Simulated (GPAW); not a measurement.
# Real and imaginary parts of ε for InP

InP (space group F4̄3m, No. 216), a = 5.861 Å. GPAW computed the response with LDA, with local fields in the random-phase approximation (RPA), on a mesh of 22 × 22 × 22 k-points, with Lorentzian lines of 0.20 eV full width, widened afterwards by a Gaussian of 0.25 eV to dampen the ripples of the k-mesh.

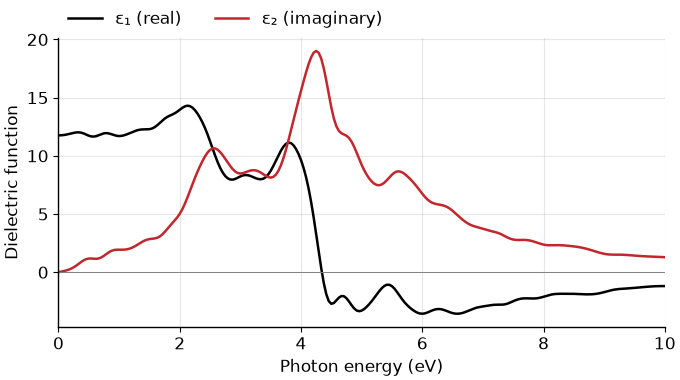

**What refractive index does the plot give for light well below the gap?** √11.71 = 3.42.

**At which photon energy is ε₂ largest?** At 4.2 eV.

Small bumps, above all near the onset, can be left over from the k-mesh. Excitons are missing, so measured absorption is stronger near its onset. The gap of LDA is as a rule too small: direct transitions that show just above it here may need more energy in the real crystal. Spin–orbit coupling, sizeable for In, isn't included.

Measured cost of this study's runs, whether or not they are used above (GPAW, LDA, InP, 2 atoms, cutoff 450 eV), all on 1 thread of Intel Xeon 6975P-C (Granite Rapids), shared host:

| run | k-mesh | local-field cutoff | wall time |
| --- | --- | --- | --- |
| SCF | 7×7×7 | – | 3.6 s |
| states at fixed density | 22×22×22 | – | 3.8 min |
| dielectric function | 22×22×22 | 100 eV | 27 s |

Each time is that of one step. Some steps read the files of earlier runs, which need not all be listed here.
